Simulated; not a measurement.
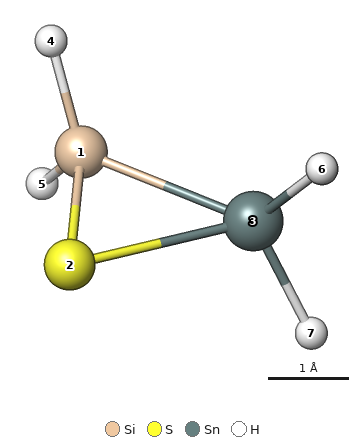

Fig. 1: The input geometry (ball-and-stick view, seen at a tilt; atoms are numbered from 1 in the order of the input). Sticks mark near contacts. Bond lengths as drawn: H–Si 1.48 Å, H–Sn 1.70 Å, Si–Sn 2.47 Å, S–Si 2.11 Å and S–Sn 2.50 Å.

# Run report: SnSiH4S, molecular dynamics

SnSiH4S, SMILES [SiH2]1[S][SnH2]1, computed with RKS BLYP-d3bj/def2-SVP.

The geometry comes from this level: PBE0-D4/def2-TZVP. Figures and captions count atoms from 1; the log counts them from 0 in places.

## Log
```
Functional definition: BLYP
  name "BLYP"
  cite "Becke, Phys. Rev. A 38, 3098 (1988) doi:10.1103/PhysRevA.38.3098"
  cite "Lee, Yang & Parr, Phys. Rev. B 37, 785 (1988) doi:10.1103/PhysRevB.37.785"
  parameter beta = 0.0042
  parameter a = 0.04918
  parameter b = 0.132
  parameter c = 0.2533
  parameter d = 0.349
  exchange = b88_x(beta = beta)
  correlation = lyp_c(a = a, b = b, c = c, d = d)
924 factors; their error is unknown
mean field evaluation 1: about -24600.0571 eV, gradient 2.2e1 eV
mean field evaluation 2: about -24597.0850 eV, gradient 3.6e1 eV
mean field evaluation 4: about -24601.7110 eV, gradient 1.7e0 eV
mean field evaluation 8: about -24601.7214 eV, gradient 2.9e-2 eV
mean field evaluation 16: about -24601.6703 eV, gradient 4.8e-5 eV
mean field -24601.67034627 eV, -904.0947096143 hartree, gradient 4.8e-5 eV, S^2 0.000000; 0 other end points of the search recorded, 0 dependent functions left out
the calculation of the forces begins
reference -24601.67069114 eV, -904.0947222879 hartree; 28, 28 occupied and 54, 54 virtual orbitals, 924 factors
md step     0: t =     0.00 fs  T =   500.0 K  F+E_penalty+E_count = -24602.10560338 eV  E_kin = 0.323150 eV  conserved = -24601.78245338 eV  (24 SCF iters)
these checks for a lower state are left out or cut short: starts, cluster_reference, orbital_swaps, neighbouring_geometries, increment
924 factors; their error is unknown
mean field -24601.67912058 eV, -904.0950320644 hartree, gradient 2.4e-5 eV, S^2 0.000000; 0 other end points of the search recorded, 0 dependent functions left out
the calculation of the forces begins
reference -24601.67946719 eV, -904.0950448020 hartree; 28, 28 occupied and 54, 54 virtual orbitals, 924 factors
md step     1: t =     1.00 fs  T =   510.8 K  F+E_penalty+E_count = -24602.11248072 eV  E_kin = 0.330100 eV  conserved = -24601.78238074 eV  (27 SCF iters, 3 dispersion substeps)
[... from here on the SCF iterations and repeated set-up lines of each step are left out, up to the last step ...]
md step     2: t =     2.00 fs  T =   471.1 K  F+E_penalty+E_count = -24602.08590850 eV  E_kin = 0.304466 eV  conserved = -24601.78144168 eV  (27 SCF iters, 3 dispersion substeps)
md step     3: t =     3.00 fs  T =   400.9 K  F+E_penalty+E_count = -24602.03937354 eV  E_kin = 0.259102 eV  conserved = -24601.78027332 eV  (27 SCF iters, 3 dispersion substeps)
md step     4: t =     4.00 fs  T =   327.2 K  F+E_penalty+E_count = -24601.99074232 eV  E_kin = 0.211460 eV  conserved = -24601.77929543 eV  (28 SCF iters, 3 dispersion substeps)
md step     5: t =     5.00 fs  T =   273.3 K  F+E_penalty+E_count = -24601.95530676 eV  E_kin = 0.176607 eV  conserved = -24601.77873598 eV  (28 SCF iters, 3 dispersion substeps)
md step     6: t =     6.00 fs  T =   252.5 K  F+E_penalty+E_count = -24601.94185399 eV  E_kin = 0.163197 eV  conserved = -24601.77872826 eV  (28 SCF iters, 3 dispersion substeps)
md step     7: t =     7.00 fs  T =   265.0 K  F+E_penalty+E_count = -24601.95047860 eV  E_kin = 0.171277 eV  conserved = -24601.77932406 eV  (29 SCF iters, 3 dispersion substeps)
md step     8: t =     8.00 fs  T =   296.6 K  F+E_penalty+E_count = -24601.97190668 eV  E_kin = 0.191699 eV  conserved = -24601.78040264 eV  (27 SCF iters, 3 dispersion substeps)
md step     9: t =     9.00 fs  T =   322.7 K  F+E_penalty+E_count = -24601.98980313 eV  E_kin = 0.208581 eV  conserved = -24601.78151404 eV  (28 SCF iters, 3 dispersion substeps)
md step    10: t =    10.00 fs  T =   319.8 K  F+E_penalty+E_count = -24601.98817500 eV  E_kin = 0.206690 eV  conserved = -24601.78189110 eV  (28 SCF iters, 3 dispersion substeps)
md step    11: t =    11.00 fs  T =   282.2 K  F+E_penalty+E_count = -24601.96287687 eV  E_kin = 0.182394 eV  conserved = -24601.78101156 eV  (27 SCF iters, 3 dispersion substeps)
md step    12: t =    12.00 fs  T =   231.2 K  F+E_penalty+E_count = -24601.92827871 eV  E_kin = 0.149410 eV  conserved = -24601.77951506 eV  (28 SCF iters, 3 dispersion substeps)
md step    13: t =    13.00 fs  T =   199.4 K  F+E_penalty+E_count = -24601.90701307 eV  E_kin = 0.128876 eV  conserved = -24601.77889778 eV  (28 SCF iters, 3 dispersion substeps)
md step    14: t =    14.00 fs  T =   201.1 K  F+E_penalty+E_count = -24601.90868607 eV  E_kin = 0.129960 eV  conserved = -24601.77960915 eV  (28 SCF iters, 3 dispersion substeps)
md step    15: t =    15.00 fs  T =   222.4 K  F+E_penalty+E_count = -24601.92327757 eV  E_kin = 0.143725 eV  conserved = -24601.78058122 eV  (28 SCF iters, 3 dispersion substeps)
md step    16: t =    16.00 fs  T =   241.2 K  F+E_penalty+E_count = -24601.93560507 eV  E_kin = 0.155868 eV  conserved = -24601.78094262 eV  (29 SCF iters, 3 dispersion substeps)
md step    17: t =    17.00 fs  T =   246.2 K  F+E_penalty+E_count = -24601.93851071 eV  E_kin = 0.159132 eV  conserved = -24601.78078658 eV  (25 SCF iters, 3 dispersion substeps)
md step    18: t =    18.00 fs  T =   238.4 K  F+E_penalty+E_count = -24601.93291329 eV  E_kin = 0.154073 eV  conserved = -24601.78046472 eV  (29 SCF iters, 3 dispersion substeps)
md step    19: t =    19.00 fs  T =   224.0 K  F+E_penalty+E_count = -24601.92301558 eV  E_kin = 0.144749 eV  conserved = -24601.78011459 eV  (27 SCF iters, 3 dispersion substeps)
md step    20: t =    20.00 fs  T =   210.6 K  F+E_penalty+E_count = -24601.91383945 eV  E_kin = 0.136142 eV  conserved = -24601.77977091 eV  (29 SCF iters, 3 dispersion substeps)
md step    21: t =    21.00 fs  T =   206.0 K  F+E_penalty+E_count = -24601.91034321 eV  E_kin = 0.133111 eV  conserved = -24601.77953764 eV  (28 SCF iters, 3 dispersion substeps)
md step    22: t =    22.00 fs  T =   214.7 K  F+E_penalty+E_count = -24601.91577243 eV  E_kin = 0.138742 eV  conserved = -24601.77958768 eV  (29 SCF iters, 3 dispersion substeps)
md step    23: t =    23.00 fs  T =   235.1 K  F+E_penalty+E_count = -24601.92913694 eV  E_kin = 0.151957 eV  conserved = -24601.78002278 eV  (29 SCF iters, 3 dispersion substeps)
md step    24: t =    24.00 fs  T =   257.5 K  F+E_penalty+E_count = -24601.94390516 eV  E_kin = 0.166399 eV  conserved = -24601.78067987 eV  (29 SCF iters, 3 dispersion substeps)
md step    25: t =    25.00 fs  T =   268.3 K  F+E_penalty+E_count = -24601.95086929 eV  E_kin = 0.173392 eV  conserved = -24601.78102009 eV  (29 SCF iters, 3 dispersion substeps)
md step    26: t =    26.00 fs  T =   262.8 K  F+E_penalty+E_count = -24601.94634560 eV  E_kin = 0.169838 eV  conserved = -24601.78044181 eV  (28 SCF iters, 3 dispersion substeps)
md step    27: t =    27.00 fs  T =   255.9 K  F+E_penalty+E_count = -24601.94025467 eV  E_kin = 0.165413 eV  conserved = -24601.77917421 eV  (28 SCF iters, 3 dispersion substeps)
md step    28: t =    28.00 fs  T =   274.8 K  F+E_penalty+E_count = -24601.95146369 eV  E_kin = 0.177589 eV  conserved = -24601.77863217 eV  (27 SCF iters, 3 dispersion substeps)
md step    29: t =    29.00 fs  T =   329.4 K  F+E_penalty+E_count = -24601.98740889 eV  E_kin = 0.212896 eV  conserved = -24601.77977384 eV  (27 SCF iters, 3 dispersion substeps)
these checks for a lower state are left out or cut short: starts, cluster_reference, orbital_swaps, neighbouring_geometries, increment
924 factors; their error is unknown
mean field -24601.60337526 eV, -904.0922484751 hartree, gradient 1.7e-5 eV, S^2 0.000000; 0 other end points of the search recorded, 0 dependent functions left out
the calculation of the forces begins
reference -24601.60372329 eV, -904.0922612648 hartree; 28, 28 occupied and 54, 54 virtual orbitals, 924 factors
924 factors; their error is unknown
mean field evaluation 256: about -24601.6034 eV, gradient 1.3e-3 eV
mean field -24601.60337526 eV, -904.0922484751 hartree, gradient 1.7e-5 eV, S^2 0.000000; 1 other end points of the search recorded, 0 dependent functions left out
the calculation of the forces begins
reference -24601.60372329 eV, -904.0922612648 hartree; 28, 28 occupied and 54, 54 virtual orbitals, 924 factors
md step    30: t =    30.00 fs  T =   395.3 K  F+E_penalty+E_count = -24602.03118054 eV  E_kin = 0.255503 eV  conserved = -24601.78155907 eV  (27 SCF iters, 3 dispersion substeps)
```

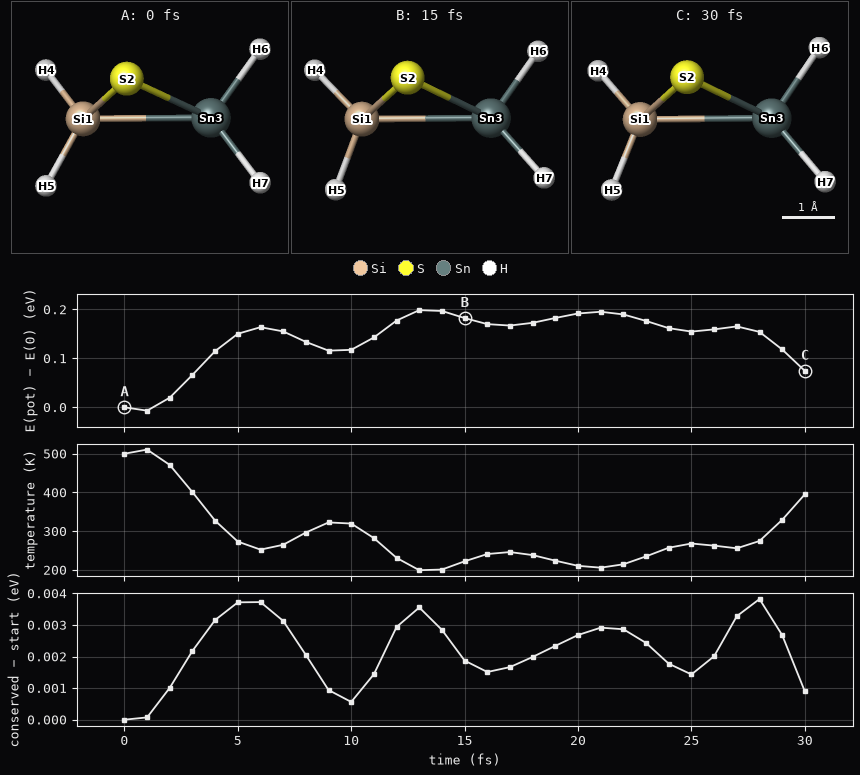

Fig. 2: Frames of the molecular dynamics (ball-and-stick, seen at a tilt) above the curves, on which the letters mark them. The trajectory kept here has 31 frames over 30 fs. The temperature starts at 500 K, ranges from 199 to 511 K and averages 255 K over the second half. The potential energy ends 0.074 eV above its first value. The conserved quantity stays within 0.0038 eV. After an unweighted best fit of the last frame on the first, the root-mean-square displacement is 0.09 Å.

```
Total energy: -24602.03152856 eV, -904.1079828188 hartree
Atom 0 at    -1.000795    -0.007959    -0.874986 Å, force     1.579222    -1.392502     0.712434 eV/Å
Atom 1 at    -0.242899    -1.840822     0.240547 Å, force    -0.308642     0.941076    -0.487552 eV/Å
Atom 2 at     0.948536     0.383552     0.715428 Å, force    -0.326711    -0.014200     0.233135 eV/Å
Atom 3 at    -2.376790     0.336956    -0.607418 Å, force    -0.909618     0.406151     0.113095 eV/Å
Atom 4 at    -0.583235     0.029665    -2.290654 Å, force    -0.143921     0.078468    -0.404155 eV/Å
Atom 5 at     0.688415     0.826615     2.380520 Å, force     0.042064    -0.040961    -0.083853 eV/Å
Atom 6 at     2.631153     0.233396     0.363105 Å, force     0.067605     0.021967    -0.083103 eV/Å
Dipole moment:     0.016935     0.505976    -0.118882 e Å
```

## Trajectory as extended XYZ (Å, eV, eV/Å), 14 of the 31 frames kept, from step=0 to step=30
```
7
Properties=species:S:1:pos:R:3:forces:R:3 step=0 time_fs=0.0 energy=-24602.10560 temperature=500.0
Si   -0.9446   -0.0643   -0.8307   -0.4004   0.2828  -0.4226
S    -0.2497   -1.7646    0.2164   -0.0991  -1.1637   0.2104
Sn    0.9374    0.3766    0.7114    0.3698   0.7222   0.1400
H    -2.2948    0.4479   -0.4931   -0.2455   0.1204   0.0411
H    -0.7104   -0.0133   -2.2942    0.0300   0.0397  -0.2724
H     0.7488    0.7408    2.3617   -0.0405   0.0613   0.3936
H     2.5745    0.2089    0.2829    0.3857  -0.0628  -0.0901
7
Properties=species:S:1:pos:R:3:forces:R:3 step=2 time_fs=2.0 energy=-24602.08591 temperature=471.1
Si   -0.9422   -0.0619   -0.8307   -1.4638   0.6864  -0.3757
S    -0.2476   -1.7661    0.2208   -0.1250  -1.1118   0.0825
Sn    0.9368    0.3755    0.7103    0.9154   0.8111   0.4098
H    -2.3850    0.4335   -0.5233    0.7818  -0.2271  -0.0827
H    -0.7164    0.0845   -2.2980    0.0908  -0.1114  -0.1354
H     0.7331    0.7777    2.3809    0.0222  -0.0456   0.0366
H     2.6289    0.2097    0.2891   -0.2215  -0.0015   0.0650
7
Properties=species:S:1:pos:R:3:forces:R:3 step=5 time_fs=5.0 energy=-24601.95531 temperature=273.3
Si   -0.9427   -0.0566   -0.8318   -1.9536   0.8688  -0.7086
S    -0.2449   -1.7708    0.2275   -0.1662  -0.9580  -0.1066
Sn    0.9365    0.3742    0.7089    1.3404   0.9359   0.8034
H    -2.4601    0.3949   -0.5740    1.3034  -0.3415  -0.0275
H    -0.7187    0.2211   -2.3096    0.1230  -0.3566   0.2567
H     0.7120    0.8285    2.4084    0.1026  -0.1953  -0.3942
H     2.6901    0.2112    0.3039   -0.7497   0.0468   0.1768
7
Properties=species:S:1:pos:R:3:forces:R:3 step=7 time_fs=7.0 energy=-24601.95048 temperature=265.0
Si   -0.9463   -0.0517   -0.8337   -1.6090   0.7451  -0.8596
S    -0.2433   -1.7754    0.2318   -0.1870  -0.8027  -0.2239
Sn    0.9368    0.3738    0.7083    1.2938   0.9576   0.9192
H    -2.4505    0.3532   -0.6095    1.0122  -0.2210   0.1040
H    -0.7145    0.2965   -2.3075    0.1453  -0.4859   0.3758
H     0.7024    0.8538    2.4104    0.1212  -0.2410  -0.4761
H     2.6979    0.2142    0.3217   -0.7766   0.0480   0.1606
7
Properties=species:S:1:pos:R:3:forces:R:3 step=9 time_fs=9.0 energy=-24601.98980 temperature=322.7
Si   -0.9520   -0.0457   -0.8368   -0.6579   0.4076  -0.8393
S    -0.2420   -1.7810    0.2359   -0.1983  -0.6136  -0.3326
Sn    0.9375    0.3736    0.7080    0.9873   0.9151   0.8907
H    -2.4036    0.3035   -0.6409    0.1297   0.0359   0.2887
H    -0.7046    0.3534   -2.2915    0.1784  -0.5428   0.2865
H     0.6973    0.8701    2.3945    0.1043  -0.2288  -0.3744
H     2.6765    0.2189    0.3454   -0.5435   0.0266   0.0804
7
Properties=species:S:1:pos:R:3:forces:R:3 step=12 time_fs=12.0 energy=-24601.92828 temperature=231.2
Si   -0.9616   -0.0358   -0.8434    1.1664  -0.2611  -0.4467
S    -0.2404   -1.7907    0.2412   -0.2000  -0.3023  -0.4754
Sn    0.9392    0.3739    0.7080    0.1105   0.7533   0.6226
H    -2.3406    0.2353   -0.6650   -1.5652   0.4335   0.5153
H    -0.6767    0.4006   -2.2507    0.2175  -0.4736  -0.1564
H     0.6964    0.8791    2.3475    0.0157  -0.1058   0.0733
H     2.6121    0.2274    0.3851    0.2551  -0.0440  -0.1328
7
Properties=species:S:1:pos:R:3:forces:R:3 step=14 time_fs=14.0 energy=-24601.90869 temperature=201.1
Si   -0.9665   -0.0296   -0.8487    1.0202  -0.4496   0.0493
S    -0.2396   -1.7977    0.2440   -0.1992  -0.0979  -0.5525
Sn    0.9403    0.3745    0.7083   -0.4742   0.6142   0.3801
H    -2.3618    0.2080   -0.6580   -1.2916   0.4030   0.4088
H    -0.6479    0.4090   -2.2283    0.1883  -0.3819  -0.4479
H     0.6971    0.8793    2.3170   -0.0579   0.0047   0.4297
H     2.5765    0.2314    0.4065    0.8145  -0.0924  -0.2676
7
Properties=species:S:1:pos:R:3:forces:R:3 step=16 time_fs=16.0 energy=-24601.93560 temperature=241.2
Si   -0.9701   -0.0239   -0.8539   -0.0462  -0.4546   0.4833
S    -0.2391   -1.8048    0.2462   -0.2036   0.0963  -0.6104
Sn    0.9414    0.3752    0.7088   -0.6455   0.4859   0.2142
H    -2.4300    0.1958   -0.6358   -0.0330   0.2394   0.1167
H    -0.6121    0.4026   -2.2225    0.0782  -0.3335  -0.5142
H     0.6957    0.8796    2.3026   -0.0946   0.0663   0.6142
H     2.5711    0.2320    0.4179    0.9448  -0.0997  -0.3038
7
Properties=species:S:1:pos:R:3:forces:R:3 step=18 time_fs=18.0 energy=-24601.93291 temperature=238.4
Si   -0.9737   -0.0189   -0.8585   -0.7861  -0.4468   0.6056
S    -0.2388   -1.8118    0.2477   -0.2121   0.2772  -0.6446
Sn    0.9422    0.3761    0.7093   -0.3208   0.3966   0.2270
H    -2.5004    0.1929   -0.6090    0.9600   0.1361  -0.1557
H    -0.5734    0.3832   -2.2357   -0.1028  -0.3453  -0.3071
H     0.6908    0.8822    2.3109   -0.0668   0.0356   0.4985
H     2.6005    0.2288    0.4180    0.5286  -0.0533  -0.2236
7
Properties=species:S:1:pos:R:3:forces:R:3 step=21 time_fs=21.0 energy=-24601.91034 temperature=206.0
Si   -0.9811   -0.0124   -0.8639   -0.7573  -0.5442   0.3871
S    -0.2389   -1.8216    0.2484   -0.2242   0.5185  -0.6501
Sn    0.9433    0.3776    0.7102    0.3674   0.3269   0.4973
H    -2.5348    0.1983   -0.5815    1.3074   0.1190  -0.3454
H    -0.5250    0.3291   -2.2732   -0.3768  -0.3557   0.1682
H     0.6796    0.8873    2.3545    0.0455  -0.1106  -0.0191
H     2.6744    0.2212    0.4037   -0.3618   0.0463  -0.0381
7
Properties=species:S:1:pos:R:3:forces:R:3 step=23 time_fs=23.0 energy=-24601.92914 temperature=235.1
Si   -0.9873   -0.0091   -0.8668   -0.1221  -0.7266   0.2171
S    -0.2392   -1.8274    0.2479   -0.2314   0.6576  -0.6287
Sn    0.9442    0.3788    0.7110    0.5921   0.2774   0.6525
H    -2.4968    0.2077   -0.5786    0.8412   0.1829  -0.3052
H    -0.5092    0.2760   -2.2930   -0.4720  -0.2944   0.3421
H     0.6737    0.8863    2.3858    0.1085  -0.1867  -0.3224
H     2.7116    0.2177    0.3912   -0.7162   0.0898   0.0446
7
Properties=species:S:1:pos:R:3:forces:R:3 step=25 time_fs=25.0 energy=-24601.95087 temperature=268.3
Si   -0.9937   -0.0067   -0.8694    1.0194  -1.0287   0.1050
S    -0.2399   -1.8325    0.2467   -0.2426   0.7749  -0.5937
Sn    0.9453    0.3801    0.7120    0.5855   0.2057   0.6878
H    -2.4281    0.2244   -0.5870   -0.2278   0.3355  -0.1083
H    -0.5112    0.2116   -2.3002   -0.4615  -0.1829   0.3047
H     0.6718    0.8783    2.4052    0.1371  -0.2101  -0.4725
H     2.7220    0.2176    0.3804   -0.8101   0.1055   0.0770
7
Properties=species:S:1:pos:R:3:forces:R:3 step=28 time_fs=28.0 energy=-24601.95146 temperature=274.8
Si   -1.0002   -0.0060   -0.8730    2.3621  -1.4885   0.2772
S    -0.2415   -1.8383    0.2435   -0.2769   0.8988  -0.5307
Sn    0.9472    0.3822    0.7139    0.1816   0.0733   0.4943
H    -2.3563    0.2762   -0.6040   -1.6263   0.5836   0.2115
H    -0.5457    0.1032   -2.2928   -0.2773  -0.0002  -0.1122
H     0.6786    0.8516    2.4013    0.1068  -0.1424  -0.3650
H     2.6822    0.2248    0.3691   -0.4700   0.0754   0.0249
7
Properties=species:S:1:pos:R:3:forces:R:3 step=30 time_fs=30.0 energy=-24602.03118 temperature=395.3
Si   -1.0008   -0.0080   -0.8750    1.5792  -1.3925   0.7124
S    -0.2429   -1.8408    0.2405   -0.3086   0.9411  -0.4876
Sn    0.9485    0.3836    0.7154   -0.3267  -0.0142   0.2331
H    -2.3768    0.3370   -0.6074   -0.9096   0.4062   0.1131
H    -0.5832    0.0297   -2.2907   -0.1439   0.0785  -0.4042
H     0.6884    0.8266    2.3805    0.0421  -0.0410  -0.0839
H     2.6312    0.2334    0.3631    0.0676   0.0220  -0.0831
```

This output came from the following input.

## Input
```yaml
crystal:
  periodic: [false, false, false]
  atoms:
    - {symbol: Si, position_ang: [-0.944552, -0.064262, -0.830691]}
    - {symbol: S, position_ang: [-0.249666, -1.764577, 0.216427]}
    - {symbol: Sn, position_ang: [0.937409, 0.376640, 0.711363]}
    - {symbol: H, position_ang: [-2.294781, 0.447927, -0.493084]}
    - {symbol: H, position_ang: [-0.710411, -0.013281, -2.294233]}
    - {symbol: H, position_ang: [0.748771, 0.740796, 2.361730]}
    - {symbol: H, position_ang: [2.574528, 0.208857, 0.282890]}
basis:
  gaussian: {orbitals: def2-SVP}
hamiltonian: {xc: {name: BLYP}, dispersion: d3bj}
md: {timestep: 1 fs, n_steps: 30, ensemble: nvt_nose_hoover, temperature: 500, initial_velocities: maxwell_boltzmann, seed: 263}
```

Launch command:
```bash
dft run in.yaml --threads 2 --pin off --events-out ev --progress --plain --max-ram 4352MiB
```

## Results in brief

- outcome: finished
- mean temperature over the second half: 255 K
- trajectory: 30 steps, 30 fs
- ensemble: nvt_nose_hoover
- temperature in the input: 500 K
- time step: 1 fs
- potential energy (last step): −24602.0315 eV
- mean-field energy (last step): −24601.6037 eV
- dispersion energy (last step): −0.4278 eV
- SCF solution under orbital rotations (last step): stable
- largest force (length of the vector) (last step): 2.223 eV/Å
- dipole moment (last step): 2.50 D
- hardware: 2 threads of Arm Neoverse V1, 23 GiB of memory available, shared host
- wall time: 40 s (CPU time 77 s)
- peak memory: 0.37 GiB

## Notes

So short a trajectory is not equilibrated. The temperature stays far from the 500 K of the thermostat over the second half: the run isn't equilibrated.
